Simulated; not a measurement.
# What a change does: single-point calculation on Cs

System: Cs (Pm-3m, 1 atom in the cell).
Method of run 1: DFT PBEsol, scalar-relativistic, plane waves, PAW, no spin polarisation.

The structure was made by swapping elements on the sites of another compound; it need not be a known phase. Text and figures count atoms from 1; the logs count them from 0 in places.

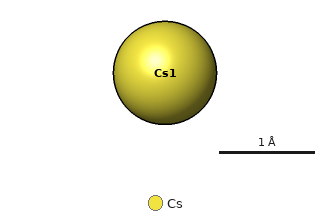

**Figure 1.** The structure as given in the input (ball-and-stick view of the molecule without its box, seen on its broad side; atoms are numbered from 1 in the order of the input).

## Input, run 1
```yaml
crystal:
  lattice:
    - [9.3658954401, 0.0, 0.0]
    - [0.0, 9.3658954401, 0.0]
    - [0.0, 0.0, 9.3658954401]
  atoms:
    - { symbol: Cs, position: [0.0, 0.0, 0.0] }
basis:
  ecutwfc: 420
kpoints:
  mp_grid: { grid: [6, 6, 6] }
hamiltonian:
  xc: pbesol
scf:
  occupations: { method: gaussian, width: 0.1 }
output:
  forces: true
  stress: true
  eigenvalues: true
```

Hardware: 1 thread of an x86-64 CPU, shared host.

## Output, shortened to warnings, some set-up lines, iterations and results (run 1)
```
Basis set: ecut = 420 eV, 15967 PW (Γ), exchange–correlation on 128×128×128 points (8 copies of the dense FFT grid, shifted against one another)
Symmetry: 48 space group operations
k-points: 20 of 216
Initial density: superposition of atomic densities (neutral atoms: chi_scale 0, normalization atom), corrected by the library's trained network
[...]
SCF iter   1: F=—  HF=-5584.979386 eV  |F-HF|=—  |Δ(HF+E_count)|=         —  Δρ=2.99e-4  dr2=1.88e-3  ethr=1.77e-3  ⟨swp⟩=8.1  Hψ=1688  notcnv=0
SCF iter   2: F=—  HF=-5584.983107 eV  |F-HF|=—  |Δ(HF+E_count)|=   3.72e-3  Δρ=1.42e-4  dr2=6.38e-4  ethr=2.09e-5  ⟨swp⟩=2.3  Hψ=526  notcnv=0
SCF iter   3: F=—  HF=-5584.983773 eV  |F-HF|=—  |Δ(HF+E_count)|=   6.66e-4  Δρ=6.78e-5  dr2=3.63e-4  ethr=7.09e-6  ⟨swp⟩=2.7  Hψ=279  notcnv=0
SCF iter   4: F=—  HF=-5584.983902 eV  |F-HF|=—  |Δ(HF+E_count)|=   1.29e-4  Δρ=4.58e-5  dr2=5.67e-5  ethr=4.03e-6  ⟨swp⟩=2.8  Hψ=271  notcnv=0
SCF iter   5: F=—  HF=-5584.984313 eV  |F-HF|=—  |Δ(HF+E_count)|=   4.11e-4  Δρ=1.57e-5  dr2=7.66e-6  ethr=6.30e-7  ⟨swp⟩=2.8  Hψ=220  notcnv=0
SCF iter   6: F=—  HF=-5584.984345 eV  |F-HF|=—  |Δ(HF+E_count)|=   3.18e-5  Δρ=2.99e-6  dr2=1.54e-7  ethr=8.51e-8  ⟨swp⟩=3.1  Hψ=278  notcnv=0
SCF iter   7: F=-5584.984347 eV  HF=-5584.984347 eV  |F-HF|=1.25e-7  |Δ(HF+E_count)|=   1.64e-6  Δρ=6.43e-7  dr2=1.41e-8  ethr=1.11e-9  ⟨swp⟩=10.6  Hψ=1284  notcnv=0
SCF 1 converged in 7 iterations: F = -5584.984347 eV  dr2 = 1.41e-8
SCF converged after 7 iterations
Free energy (F): -5584.984347 eV
Harris-Foulkes:  -5584.984347 eV  (|F-HF|=1.25e-7)
Internal energy: -5584.952641 eV  (E = F + TS)
E sigma→0 (E₀):  -5584.968494 eV
Entropy (-TS):   -0.031705 eV (-31.705 meV/atom)
Fermi energy:    -1.411876 eV
--- Per-component energies (eV) ---
  E_band       = -131.452278
  E_kinetic    = 140.037975
  E_local      = -693.946759  (includes V_loc(G=0)·N_el)
  E_nonlocal   = 31.278231
  E_hartree    = 267.805131
  E_xc         = -170.033873
  E_vxc        = -122.582980  (∫ρ·V_xc dr)
  E_paw        = -4983.567674  (= ΣΔE_a)
  E_vpaw       = -21.849579  (= ΣTr[D̂ρ^β])
  E_aug_tail   = -0.000001  (compensation charges beyond the density's cutoff)
  E_ewald      = -176.669830
  E_core_change = 0.144160  (= ΣΔE_core)
  E_smearing   = -0.031705  (= −TS)
  E_closure    = -0.000000  (closes the sum)
  Σ components = -5584.984347   (vs F -5584.984347, Δ=0.00e0)
--- Forces (eV/Å), atoms counted from 1 ---
  atom   1  Cs     0.00000000    -0.00000000    -0.00000000
  max |Σ_I F_I| component: 6.16e-33 eV/Å
--- Stress (GPa, compression-positive) ---
       -0.038407       0.000000       0.000000
        0.000000      -0.038407       0.000000
        0.000000       0.000000      -0.038407
  P = ⅓ Tr σ = -0.0384 GPa (-0.384 kbar)
```

For run 2 the input was changed thus:
```diff
-  mp_grid: { grid: [6, 6, 6] }
+  mp_grid: { grid: [2, 2, 2] }
```

Predict how the results change.

The free energy of run 2 is 14.9 meV per atom lower, which measures how much it depends on this numerical setting. The SCF takes 6 iterations against 7. The irreducible k-points go from 20 to 4.

## Output, shortened to warnings, some set-up lines, iterations and results (run 2)
```
Basis set: ecut = 420 eV, 15967 PW (Γ), exchange–correlation on 128×128×128 points (8 copies of the dense FFT grid, shifted against one another)
Symmetry: 48 space group operations
k-points: 4 of 8
Initial density: superposition of atomic densities (neutral atoms: chi_scale 0, normalization atom), corrected by the library's trained network
[...]
SCF iter   1: F=—  HF=-5584.994356 eV  |F-HF|=—  |Δ(HF+E_count)|=         —  Δρ=3.01e-4  dr2=1.97e-3  ethr=1.77e-3  ⟨swp⟩=8.2  Hψ=314  notcnv=0
SCF iter   2: F=—  HF=-5584.998344 eV  |F-HF|=—  |Δ(HF+E_count)|=   3.99e-3  Δρ=1.36e-4  dr2=5.04e-4  ethr=2.19e-5  ⟨swp⟩=2.2  Hψ=105  notcnv=0
SCF iter   3: F=—  HF=-5584.998874 eV  |F-HF|=—  |Δ(HF+E_count)|=   5.30e-4  Δρ=5.98e-5  dr2=2.33e-4  ethr=5.60e-6  ⟨swp⟩=2.2  Hψ=56  notcnv=0
SCF iter   4: F=—  HF=-5584.999043 eV  |F-HF|=—  |Δ(HF+E_count)|=   1.69e-4  Δρ=2.93e-5  dr2=3.29e-5  ethr=2.59e-6  ⟨swp⟩=3.0  Hψ=54  notcnv=0
SCF iter   5: F=—  HF=-5584.999193 eV  |F-HF|=—  |Δ(HF+E_count)|=   1.50e-4  Δρ=7.97e-6  dr2=3.42e-6  ethr=3.65e-7  ⟨swp⟩=2.8  Hψ=50  notcnv=0
SCF iter   6: F=-5584.999199 eV  HF=-5584.999199 eV  |F-HF|=2.32e-7  |Δ(HF+E_count)|=   5.13e-6  Δρ=2.87e-6  dr2=6.49e-8  ethr=1.11e-9  ⟨swp⟩=7.8  Hψ=264  notcnv=0
SCF 1 converged in 6 iterations: F = -5584.999199 eV  dr2 = 6.49e-8
SCF converged after 6 iterations
Free energy (F): -5584.999199 eV
Harris-Foulkes:  -5584.999199 eV  (|F-HF|=2.32e-7)
Internal energy: -5584.977394 eV  (E = F + TS)
E sigma→0 (E₀):  -5584.988297 eV
Entropy (-TS):   -0.021804 eV (-21.804 meV/atom)
Fermi energy:    -1.397683 eV
--- Per-component energies (eV) ---
  E_band       = -131.530637
  E_kinetic    = 140.004941
  E_local      = -693.890215  (includes V_loc(G=0)·N_el)
  E_nonlocal   = 31.275581
  E_hartree    = 267.754031
  E_xc         = -170.029429
  E_vxc        = -122.577269  (∫ρ·V_xc dr)
  E_paw        = -4983.566632  (= ΣΔE_a)
  E_vpaw       = -21.848311  (= ΣTr[D̂ρ^β])
  E_aug_tail   = -0.000001  (compensation charges beyond the density's cutoff)
  E_ewald      = -176.669830
  E_core_change = 0.144160  (= ΣΔE_core)
  E_smearing   = -0.021804  (= −TS)
  E_closure    = 0.000000  (closes the sum)
  Σ components = -5584.999199   (vs F -5584.999199, Δ=0.00e0)
--- Forces (eV/Å), atoms counted from 1 ---
  atom   1  Cs    -0.00000000     0.00000000     0.00000000
  max |Σ_I F_I| component: 7.75e-26 eV/Å
--- Stress (GPa, compression-positive) ---
       -0.043819      -0.000000       0.000000
        0.000000      -0.043819       0.000000
        0.000000       0.000000      -0.043819
  P = ⅓ Tr σ = -0.0438 GPa (-0.438 kbar)
```

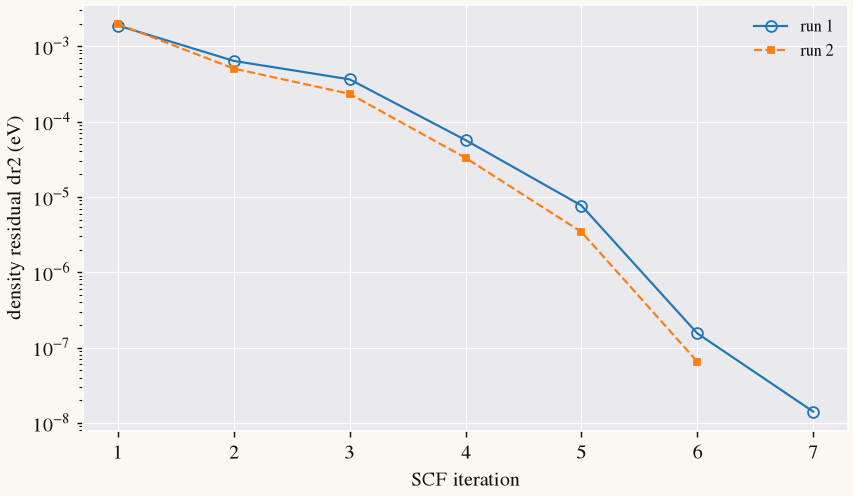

**Figure 2.** Convergence of the two runs: density residual dr2 against the SCF iteration. Run 1 takes 7 iterations in all, and run 2 takes 6.

## The two runs side by side

| quantity | run 1 | run 2 |
| --- | --- | --- |
| outcome | converged | converged |
| free energy per atom (eV) | −5584.9843 | −5584.9992 |
| energy per atom, smearing taken to zero (eV) | −5584.9685 | −5584.9883 |
| gap on the mesh (eV) | 0.00 | 0.00 |
| pressure (GPa) | −0.04 | −0.04 |
| largest force (eV/Å) | 0.000 | 0.000 |
| SCF iterations | 7 | 6 |
| irreducible k-points | 20 | 4 |
| plane waves at Γ | 15967 | 15967 |
| wall time (shared host) | 14 s | 4.7 s |
